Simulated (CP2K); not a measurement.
# CuO: what the fields show

```yaml
crystal:
  lattice:
    - [-2.90398, 0.00000, 0.00000]
    - [-0.88211, -2.76677, 0.00000]
    - [-0.69480, -0.50774, 5.05944]
  atoms:
    - { symbol: Cu, position: [0.98790, 0.51640, 0.99524] }
    - { symbol: Cu, position: [0.49486, 0.99258, 0.49728] }
    - { symbol: O, position: [0.43408, 0.58828, 0.26099] }
    - { symbol: O, position: [0.58945, 0.42012, 0.75814] }
```

Space group P1; changed on purpose from its base cell (atoms moved at random by about 0.05 A); not relaxed (largest force 1.4 eV/Å); computed pressure about 10 GPa in this cell.

Computed with CP2K, Kohn-Sham DFT of a periodic cell, PBE, GTH-PBE with UZH-TZVP basis.

Core electrons are replaced by pseudopotentials, and the valence fields are smoothed inside the atomic spheres.

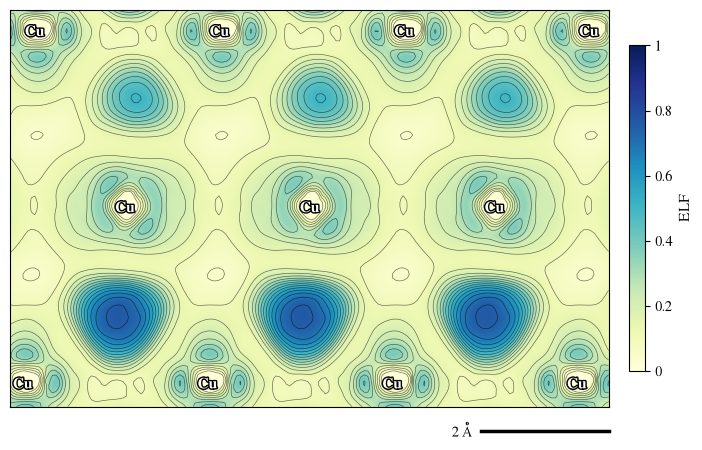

Figure 1. ELF on the (101) plane of the conventional cell.

What do the fields say about this system?

- Atoms in the plane: Cu.
- Atoms just off the plane (O, 0.7 Å away) can leave unmarked features too.

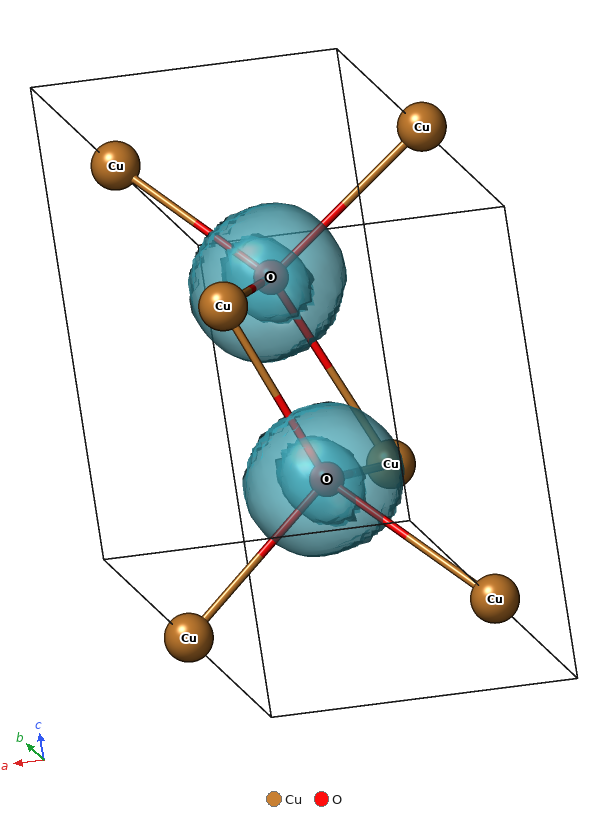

Figure 2. Isosurface of the ELF at 0.75 (cyan), seen at an oblique angle. Core shells and regions of very low density are left out. Sticks mark near contacts.

Where are the electrons localised?

At this value the surface marks out two regions wrapped around O (the valence shell of each), counted in one cell of 4 atoms. Regions shared between cells count once.


Cu–O (1.86 Å): the ELF peaks at about 0.85 in the valence shell of O, 0.6 Å from its nucleus, and is about 0.25 at the midpoint (no localised pair shows between them). Cu–O (1.94 Å): the ELF peaks at about 0.85 in the valence shell of O, 0.6 Å from its nucleus, and is about 0.25 at the midpoint (no shared electron pair shows on this line).

Time and hardware: the PBE single point behind this (4 atoms in its input) needed 2.7 min (wall time) on 2 MPI ranks of Arm Neoverse V2. Command: `OMP_NUM_THREADS=1 mpirun -n 2 cp2k.psmp -i cuo_scf.inp -o cuo_scf.out`. The host was shared, so the time is rough.
